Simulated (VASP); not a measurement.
## Geometry relaxation of Sc (part 1 of 3)

- system: Sc (P6₃/mmc, 2 atoms in the cell)
- method: Kohn-Sham DFT of a periodic cell, r2SCAN with rVV10, VASP PAW PBE potentials, recommended, no spin polarisation (VASP 6.6.1)

The structure derives from a Materials Project entry.

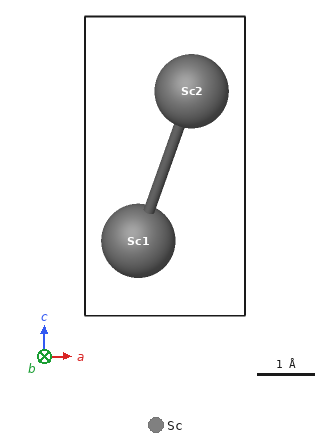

Fig. 1: The input geometry (ball-and-stick view of the cell of the calculation, along the b axis; atoms are numbered from 1 in the order of the input). An atom can appear more than once, as a periodic image. Near neighbours in the periodic cell (some may lie outside the picture): Sc has 12 Sc at 3.27 to 3.29 Å.

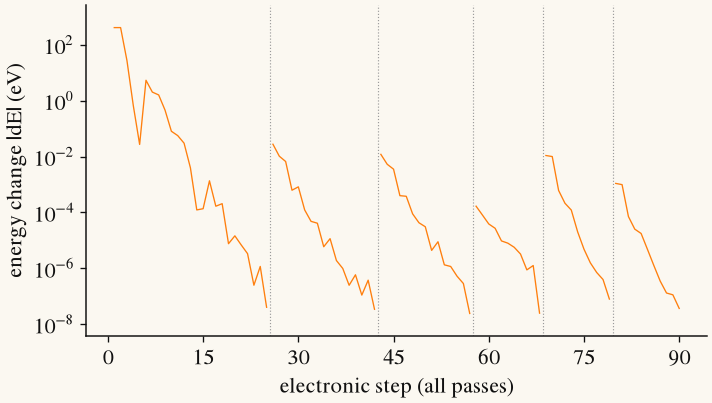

Fig. 2: Convergence of the self-consistent field: energy change |dE| against the electronic step. Each stretch between dotted lines is the SCF of one geometry step of a relaxation. The 6 ionic steps take 11 to 25 electronic steps each. The density is held fixed in the first few steps, and dE rises again when its update begins.

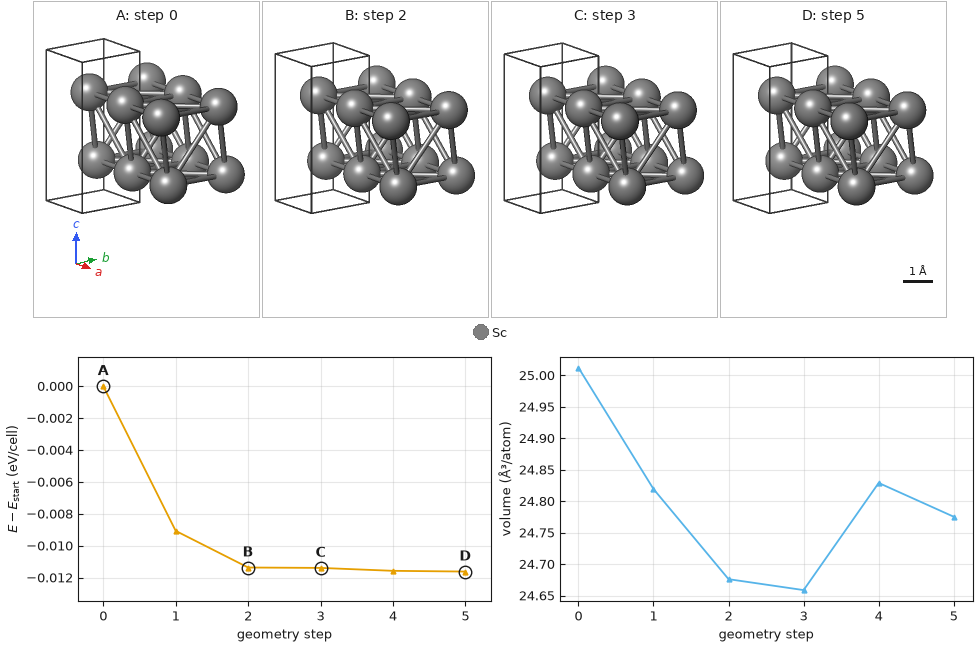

Fig. 3: Frames of the relaxation (ball-and-stick view of the cell of the calculation, repeated 3 × 2 × 1, seen slightly off an axis) above the curves, on which the letters mark them (steps are counted from 0).

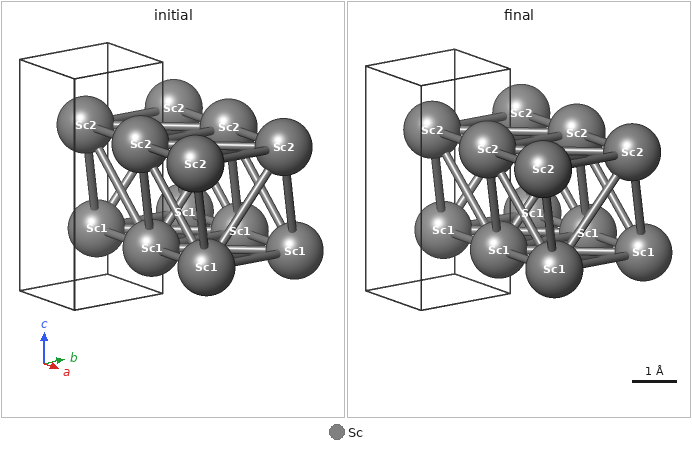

Fig. 4: Before (left) and after (right) the relaxation, at one scale (ball-and-stick view of the cell of the calculation, repeated 3 × 2 × 1, seen slightly off an axis). The atoms keep their places relative to the cell (all moves are under 0.005 Å). The drawn cell changes as follows: a = b 3.291 → 3.324 Å (+1.0 %), c 5.333 → 5.180 Å (−2.9 %); the volume changes by −0.9 %. Among the contacts that change: Sc1–Sc2 3.274 → 3.223 Å, Sc1–Sc1 3.291 → 3.324 Å. The space group stays P6_3/mmc (No. 194). The energy falls by 11.6 meV per cell of the calculation in 5 geometry steps. All forces vanish by symmetry, so only the cell relaxes. (Atoms are counted from 1 in the order of the input.)

These pictures come from the run below.

INCAR:
```
SYSTEM = Sc
PREC = Accurate
ENCUT = 600
EDIFF = 1E-7
ISMEAR = 0
SIGMA = 0.1
LREAL = .False.
LASPH = .True.
NELM = 100
ALGO = Normal
ISIF = 3
LWAVE = .False.
LCHARG = .False.
METAGGA = R2SCAN
LMIXTAU = .True.
LUSE_VDW = .True.
IVDW_NL = 2
BPARAM = 11.95
CPARAM = 0.0093
IBRION = 2
NSW = 90
EDIFFG = -0.005
```

KPOINTS:
```
Automatic mesh
0
Gamma
  15 15 8
  0 0 0
```

POSCAR:
```
Sc
1.0
    3.2912249500      0.0000000000      0.0000000000
   -1.6456124800      2.8502844200      0.0000000000
    0.0000000000      0.0000000000      5.3325723900
Sc
2
Direct
    0.3333333300      0.6666666700      0.2500000000
    0.6666666700      0.3333333300      0.7500000000
```

Launched with:
```bash
cat potpaw_PBE.64/Sc_sv/POTCAR > POTCAR
mpirun -np 1 vasp_std > vasp.out
```

OSZICAR:
```
N       E                     dE             d eps       ncg     rms          rms(c)
DAV:   1     0.411465802853E+03    0.41147E+03   -0.12199E+04  4050   0.177E+03
DAV:   2    -0.429234079269E+00   -0.41190E+03   -0.40486E+03  5667   0.692E+02
DAV:   3    -0.277694635195E+02   -0.27340E+02   -0.26675E+02  6813   0.212E+02
DAV:   4    -0.284378647257E+02   -0.66840E+00   -0.65944E+00  6209   0.272E+01
DAV:   5    -0.284649584465E+02   -0.27094E-01   -0.27026E-01  6768   0.392E+00    0.977E+00
DAV:   6    -0.231020720300E+02    0.53629E+01   -0.73576E+00  4624   0.443E+01    0.206E+00
DAV:   7    -0.210778019390E+02    0.20243E+01   -0.14792E+00  5310   0.117E+01    0.997E-01
DAV:   8    -0.226768202814E+02   -0.15990E+01   -0.73520E-01  4925   0.752E+00    0.697E-01
DAV:   9    -0.222182202706E+02    0.45860E+00   -0.46169E-01  4064   0.851E+00    0.293E-01
DAV:  10    -0.221379838627E+02    0.80236E-01   -0.71552E-02  5403   0.407E+00    0.201E-01
DAV:  11    -0.221940353657E+02   -0.56052E-01   -0.12782E-02  5010   0.142E+00    0.171E-01
DAV:  12    -0.221640529934E+02    0.29982E-01   -0.14740E-02  4177   0.156E+00    0.434E-02
DAV:  13    -0.221679824435E+02   -0.39295E-02   -0.16503E-03  6722   0.645E-01    0.485E-02
DAV:  14    -0.221678598544E+02    0.12259E-03   -0.17956E-05  5210   0.580E-02    0.480E-02
DAV:  15    -0.221677244297E+02    0.13542E-03   -0.15169E-05  5343   0.508E-02    0.436E-02
DAV:  16    -0.221663729322E+02    0.13515E-02   -0.59359E-04  4393   0.245E-01    0.153E-02
DAV:  17    -0.221665394424E+02   -0.16651E-03   -0.30535E-05  5921   0.645E-02    0.128E-02
DAV:  18    -0.221663343279E+02    0.20511E-03   -0.15841E-04  4470   0.114E-01    0.460E-03
DAV:  19    -0.221663419112E+02   -0.75834E-05   -0.10451E-05  6908   0.393E-02    0.276E-03
DAV:  20    -0.221663274351E+02    0.14476E-04   -0.37254E-06  4548   0.265E-02    0.179E-03
DAV:  21    -0.221663342765E+02   -0.68414E-05   -0.25572E-06  4341   0.182E-02    0.983E-04
DAV:  22    -0.221663309413E+02    0.33352E-05   -0.23040E-07  4391   0.616E-03    0.505E-04
DAV:  23    -0.221663311883E+02   -0.24704E-06   -0.20910E-08  2543   0.404E-03    0.305E-04
DAV:  24    -0.221663300255E+02    0.11628E-05   -0.19780E-08  2368   0.259E-03    0.240E-04
DAV:  25    -0.221663300656E+02   -0.40132E-07   -0.45777E-09  2312   0.231E-03
   1 F= -.22166330E+02 E0= -.22155460E+02  d E =-.221663E+02
       N       E                     dE             d eps       ncg     rms          rms(c)
DAV:   1    -0.221938692193E+02   -0.27539E-01   -0.33550E+00  4995   0.407E+01    0.130E+00
DAV:   2    -0.221835933916E+02    0.10276E-01   -0.28115E-01  6257   0.964E+00    0.742E-01
DAV:   3    -0.221769586906E+02    0.66347E-02   -0.24254E-02  6541   0.294E+00    0.192E-01
DAV:   4    -0.221763366801E+02    0.62201E-03   -0.57045E-03  5345   0.878E-01    0.585E-02
DAV:   5    -0.221755164255E+02    0.82025E-03   -0.16550E-03  4925   0.690E-01    0.269E-02
DAV:   6    -0.221753941536E+02    0.12227E-03   -0.23287E-04  4831   0.248E-01    0.140E-02
DAV:   7    -0.221754419763E+02   -0.47823E-04   -0.14906E-04  4910   0.187E-01    0.643E-03
DAV:   8    -0.221754009842E+02    0.40992E-04   -0.21527E-05  6053   0.752E-02    0.183E-03
DAV:   9    -0.221754068731E+02   -0.58889E-05   -0.15533E-06  5103   0.160E-02    0.733E-04
DAV:  10    -0.221753953891E+02    0.11484E-04   -0.11728E-06  5310   0.132E-02    0.595E-04
DAV:  11    -0.221753972808E+02   -0.18918E-05   -0.25850E-08  2319   0.350E-03    0.328E-04
DAV:  12    -0.221753982658E+02   -0.98493E-06   -0.21848E-08  2228   0.238E-03    0.279E-04
DAV:  13    -0.221753985119E+02   -0.24614E-06   -0.76745E-09  2137   0.206E-03    0.132E-04
DAV:  14    -0.221753990956E+02   -0.58365E-06   -0.54208E-09  2109   0.153E-03    0.660E-05
DAV:  15    -0.221753989858E+02    0.10974E-06   -0.18525E-09  2095   0.117E-03    0.552E-05
DAV:  16    -0.221753993606E+02   -0.37482E-06   -0.24332E-09  2067   0.920E-04    0.196E-05
DAV:  17    -0.221753993266E+02    0.34011E-07   -0.75284E-10  2067   0.839E-04
   2 F= -.22175399E+02 E0= -.22164914E+02  d E =-.906926E-02
       N       E                     dE             d eps       ncg     rms          rms(c)
DAV:   1    -0.221873544400E+02   -0.11955E-01   -0.17873E+00  4995   0.298E+01    0.948E-01
DAV:   2    -0.221820731100E+02    0.52813E-02   -0.15188E-01  6271   0.718E+00    0.543E-01
DAV:   3    -0.221785500964E+02    0.35230E-02   -0.13014E-02  6583   0.217E+00    0.141E-01
DAV:   4    -0.221781531067E+02    0.39699E-03   -0.30356E-03  5345   0.645E-01    0.430E-02
DAV:   5    -0.221777753092E+02    0.37780E-03   -0.89599E-04  4946   0.510E-01    0.194E-02
DAV:   6    -0.221776863944E+02    0.88915E-04   -0.11954E-04  4957   0.181E-01    0.102E-02
DAV:   7    -0.221777289916E+02   -0.42597E-04   -0.76292E-05  4863   0.134E-01    0.464E-03
DAV:   8    -0.221776983635E+02    0.30628E-04   -0.12047E-05  5763   0.570E-02    0.129E-03
DAV:   9    -0.221777027260E+02   -0.43625E-05   -0.92678E-07  4954   0.125E-02    0.533E-04
DAV:  10    -0.221776938245E+02    0.89016E-05   -0.69441E-07  5126   0.992E-03    0.461E-04
DAV:  11    -0.221776951518E+02   -0.13273E-05   -0.16372E-08  2242   0.251E-03    0.290E-04
DAV:  12    -0.221776963106E+02   -0.11588E-05   -0.17712E-08  2158   0.199E-03    0.224E-04
DAV:  13    -0.221776968312E+02   -0.52062E-06   -0.62873E-09  2102   0.186E-03    0.830E-05
DAV:  14    -0.221776971159E+02   -0.28464E-06   -0.32077E-09  2088   0.129E-03    0.576E-05
DAV:  15    -0.221776970918E+02    0.24113E-07   -0.13560E-09  2053   0.966E-04
   3 F= -.22177697E+02 E0= -.22167421E+02  d E =-.113670E-01
       N       E                     dE             d eps       ncg     rms          rms(c)
DAV:   1    -0.221778638745E+02   -0.16676E-03   -0.25902E-02  4995   0.359E+00    0.114E-01
DAV:   2    -0.221777833637E+02    0.80511E-04   -0.22346E-03  6299   0.889E-01    0.652E-02
DAV:   3    -0.221777448302E+02    0.38533E-04   -0.18901E-04  6606   0.262E-01    0.169E-02
DAV:   4    -0.221777178397E+02    0.26990E-04   -0.44693E-05  5359   0.775E-02    0.504E-03
DAV:   5    -0.221777273693E+02   -0.95296E-05   -0.13280E-05  4946   0.615E-02    0.230E-03
DAV:   6    -0.221777194410E+02    0.79283E-05   -0.16817E-06  5019   0.215E-02    0.122E-03
DAV:   7    -0.221777250948E+02   -0.56538E-05   -0.10737E-06  4428   0.159E-02    0.524E-04
DAV:   8    -0.221777218656E+02    0.32292E-05   -0.16767E-07  2963   0.745E-03    0.142E-04
DAV:   9    -0.221777227413E+02   -0.87575E-06   -0.21451E-08  2088   0.344E-03    0.820E-05
DAV:  10    -0.221777214874E+02    0.12539E-05   -0.16122E-08  2046   0.261E-03    0.770E-05
DAV:  11    -0.221777215121E+02   -0.24713E-07   -0.55054E-09  2046   0.205E-03
   4 F= -.22177722E+02 E0= -.22167482E+02  d E =-.113914E-01
       N       E                     dE             d eps       ncg     rms          rms(c)
DAV:   1    -0.221885916875E+02   -0.10870E-01   -0.35211E-01  5543   0.108E+01    0.698E-01
DAV:   2    -0.221786244804E+02    0.99672E-02   -0.30281E-02  5028   0.249E+00    0.211E-01
DAV:   3    -0.221780132760E+02    0.61120E-03   -0.38711E-03  6254   0.853E-01    0.833E-02
DAV:   4    -0.221778004977E+02    0.21278E-03   -0.11415E-03  4354   0.420E-01    0.238E-02
DAV:   5    -0.221779217548E+02   -0.12126E-03   -0.92555E-04  4205   0.392E-01    0.120E-02
DAV:   6    -0.221779016084E+02    0.20146E-04   -0.74324E-05  6047   0.135E-01    0.338E-03
DAV:   7    -0.221779064233E+02   -0.48150E-05   -0.67982E-06  5253   0.397E-02    0.117E-03
DAV:   8    -0.221779048573E+02    0.15660E-05   -0.52605E-07  3868   0.134E-02    0.449E-04
DAV:   9    -0.221779041500E+02    0.70738E-06   -0.94229E-08  2242   0.717E-03    0.301E-04
DAV:  10    -0.221779045454E+02   -0.39540E-06   -0.39341E-08  2095   0.524E-03    0.187E-04
DAV:  11    -0.221779044665E+02    0.78905E-07   -0.12168E-08  2046   0.300E-03
   5 F= -.22177904E+02 E0= -.22167600E+02  d E =-.182954E-03
       N       E                     dE             d eps       ncg     rms          rms(c)
DAV:   1    -0.221789949737E+02   -0.10904E-02   -0.34731E-02  5543   0.340E+00    0.219E-01
DAV:   2    -0.221780099278E+02    0.98505E-03   -0.29159E-03  5027   0.775E-01    0.672E-02
DAV:   3    -0.221779389131E+02    0.71015E-04   -0.39003E-04  6232   0.268E-01    0.265E-02
DAV:   4    -0.221779640837E+02   -0.25171E-04   -0.10852E-04  4450   0.131E-01    0.753E-03
DAV:   5    -0.221779465035E+02    0.17580E-04   -0.91039E-05  4225   0.125E-01    0.399E-03
DAV:   6    -0.221779512461E+02   -0.47426E-05   -0.93401E-06  5993   0.466E-02    0.132E-03
DAV:   7    -0.221779499839E+02    0.12622E-05   -0.73648E-07  5016   0.128E-02    0.295E-04
DAV:   8    -0.221779503339E+02   -0.34999E-06   -0.43060E-08  2116   0.414E-03    0.141E-04
DAV:   9    -0.221779504641E+02   -0.13019E-06   -0.85692E-09  2067   0.262E-03    0.110E-04
DAV:  10    -0.221779503519E+02    0.11218E-06   -0.39035E-09  2046   0.159E-03    0.526E-05
DAV:  11    -0.221779503884E+02   -0.36488E-07   -0.16666E-09  2046   0.122E-03
   6 F= -.22177950E+02 E0= -.22167666E+02  d E =-.228876E-03
```

Parts of OUTCAR:
```
SYSTEM = Sc
   PREC = Accurate
   ENCUT = 600
   EDIFF = 1E-7
   ISMEAR = 0
   LREAL = .False.
   LASPH = .True.
   NELM = 100
   ISIF = 3
   METAGGA = R2SCAN
   IVDW_NL = 2
   BPARAM = 11.95
   IBRION = 2
   NSW = 90
   EDIFFG = -0.005

 ion  position               nearest neighbor table
   1  0.333  0.667  0.250-   2 3.27   2 3.27   2 3.27   2 3.27   2 3.27   2 3.27
   2  0.667  0.333  0.750-   1 3.27   1 3.27   1 3.27   1 3.27   1 3.27   1 3.27

  LATTYP: Found a hexagonal cell.
 ALAT       =     3.2912249500
 C/A-ratio  =     1.6202394157

  Lattice vectors:

 A1 = (   3.2912249500,   0.0000000000,   0.0000000000)
 A2 = (  -1.6456124800,   2.8502844200,   0.0000000000)
 A3 = (   0.0000000000,   0.0000000000,   5.3325723900)

Analysis of symmetry for initial positions (statically):
=====================================================================
 Subroutine PRICEL returns:
 Original cell was already a primitive cell.

 Routine SETGRP: Setting up the symmetry group for a
 hexagonal supercell.

 Subroutine GETGRP returns: Found 24 space group operations
 (whereof 12 operations were pure point group operations)
 out of a pool of 24 trial point group operations.

The static configuration has the point symmetry D_3d.
 The point group associated with its full space group is D_6h.

Analysis of symmetry for dynamics (positions and initial velocities):
=====================================================================
 Subroutine PRICEL returns:
 Original cell was already a primitive cell.

 Routine SETGRP: Setting up the symmetry group for a
 hexagonal supercell.

 Subroutine GETGRP returns: Found 24 space group operations
 (whereof 12 operations were pure point group operations)
 out of a pool of 24 trial point group operations.

The dynamic configuration has the point symmetry D_3d.
 The point group associated with its full space group is D_6h.

 Subroutine INISYM returns: Found 24 space group operations
 (whereof 12 operations are pure point group operations),
 and found     1 'primitive' translations

----------------------------------------------------------------------------------------

                                     Primitive cell

  volume of cell :      50.0245

  direct lattice vectors                    reciprocal lattice vectors
     3.291224950  0.000000000  0.000000000     0.303838241  0.175421091  0.000000000
    -1.645612480  2.850284420  0.000000000     0.000000000  0.350842180  0.000000000
     0.000000000  0.000000000  5.332572390     0.000000000  0.000000000  0.187526756

  length of vectors
     3.291224950  3.291224956  5.332572390     0.350842181  0.350842180  0.187526756

  position of ions in fractional coordinates (direct lattice)
     0.333333330  0.666666670  0.250000000
     0.666666670  0.333333330  0.750000000

  ion indices of the primitive-cell ions
   primitive index   ion index
                 1           1
                 2           2

----------------------------------------------------------------------------------------

 KPOINTS: Automatic mesh

Automatic generation of k-mesh.
 Grid dimensions read from file:
 generate k-points for:   15   15    8

 Generating k-lattice:

  Cartesian coordinates                     Fractional coordinates (reciprocal lattice)
     0.020255883  0.011694739  0.000000000     0.066666667  0.000000000  0.000000000
     0.000000000  0.023389479  0.000000000     0.000000000  0.066666667  0.000000000
     0.000000000  0.000000000  0.023440844     0.000000000  0.000000000  0.125000000

  Length of vectors
     0.023389479  0.023389479  0.023440844

  Shift w.r.t. Gamma in fractional coordinates (k-lattice)
     0.000000000  0.000000000  0.000000000

 Subroutine IBZKPT returns following result:
 ===========================================

 Found    135 irreducible k-points:

 Following reciprocal coordinates:
            Coordinates               Weight
  0.000000  0.000000  0.000000      1.000000
  0.066667  0.000000  0.000000      6.000000
  0.133333  0.000000  0.000000      6.000000
  0.200000  0.000000  0.000000      6.000000
  0.266667  0.000000  0.000000      6.000000
  0.333333  0.000000  0.000000      6.000000
  0.400000 -0.000000  0.000000      6.000000
  0.466667 -0.000000  0.000000      6.000000
  0.066667  0.066667  0.000000      6.000000
  0.133333  0.066667  0.000000     12.000000
  0.200000  0.066667  0.000000     12.000000
  0.266667  0.066667  0.000000     12.000000
  0.333333  0.066667  0.000000     12.000000
  0.400000  0.066667  0.000000     12.000000
  0.466667  0.066667  0.000000      6.000000
  0.133333  0.133333  0.000000      6.000000
  0.200000  0.133333  0.000000     12.000000
  0.266667  0.133333  0.000000     12.000000
  0.333333  0.133333  0.000000     12.000000
  0.400000  0.133333  0.000000     12.000000
  0.200000  0.200000  0.000000      6.000000
  0.266667  0.200000  0.000000     12.000000
  0.333333  0.200000  0.000000     12.000000
  0.400000  0.200000  0.000000      6.000000
 [... further k-points ...]
```

Cost: the VASP run behind this (2 atoms in its input) took 32 min (wall time) on one MPI rank of Intel Xeon Platinum 8488C (Sapphire Rapids). The host was shared with other jobs.
